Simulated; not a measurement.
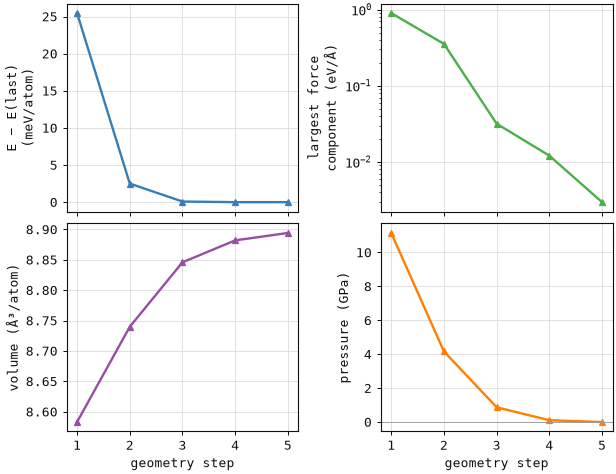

History of a geometry optimisation. Atoms and cell relax. A closing SCF on a freshly chosen basis isn't drawn.

```
crystal:
  lattice:
    - [1.41865, 0.8190579594, 4.9244666667]
    - [-1.41865, 0.8190579594, 4.9244666667]
    - [0.0, -1.6381159188, 4.9244666667]
  atoms:
    - { symbol: Li, position: [0.0, 0.0, 0.0] }
    - { symbol: V, position: [0.5, 0.5, 0.5], spin: 1.5 }
    - { symbol: O, position: [0.2418, 0.2418, 0.2418] }
    - { symbol: O, position: [0.7582, 0.7582, 0.7582] }
magnetization:
  spin_polarized: true
kpoints:
  mp_grid: { grid: [13, 13, 13], shift: [0.5, 0.5, 0.5] }
scf:
  occupations: { method: fermi_dirac, width: 0.05 }
hamiltonian:
  xc: r2scan
  pseudopotentials: { kind: paw }
output:
  forces: true
  stress: true
  efg: { contact_densities: true }
relax:
  f_tol: 0.005
  max_steps: 80
  cell: {}
accuracy: medium
```

Launched with:
```bash
dft run input.yaml --threads 1 --pin off --max-ram 6144MiB --backend cpu --events-out ev --progress --plain --runs-dir out
```

### How did the optimisation end?

The optimisation met its thresholds at geometry 5, counting the start as the first. The energy fell by about 25 meV/atom from the first step to the last. The largest force component goes from about 0.9 eV/Å at the start to 3 × 10⁻³ eV/Å at the end.

### What happens to the cell?

The volume grows from 8.58 to 8.89 Å³ per atom (+3.6 %), as the pressure goes from 11 GPa to about 0 GPa. The start was compressed.

Timing: the calculation behind this (4 atoms in its input) needed 1.8 min (wall time) on one thread (processor not recorded). The program was a development build.
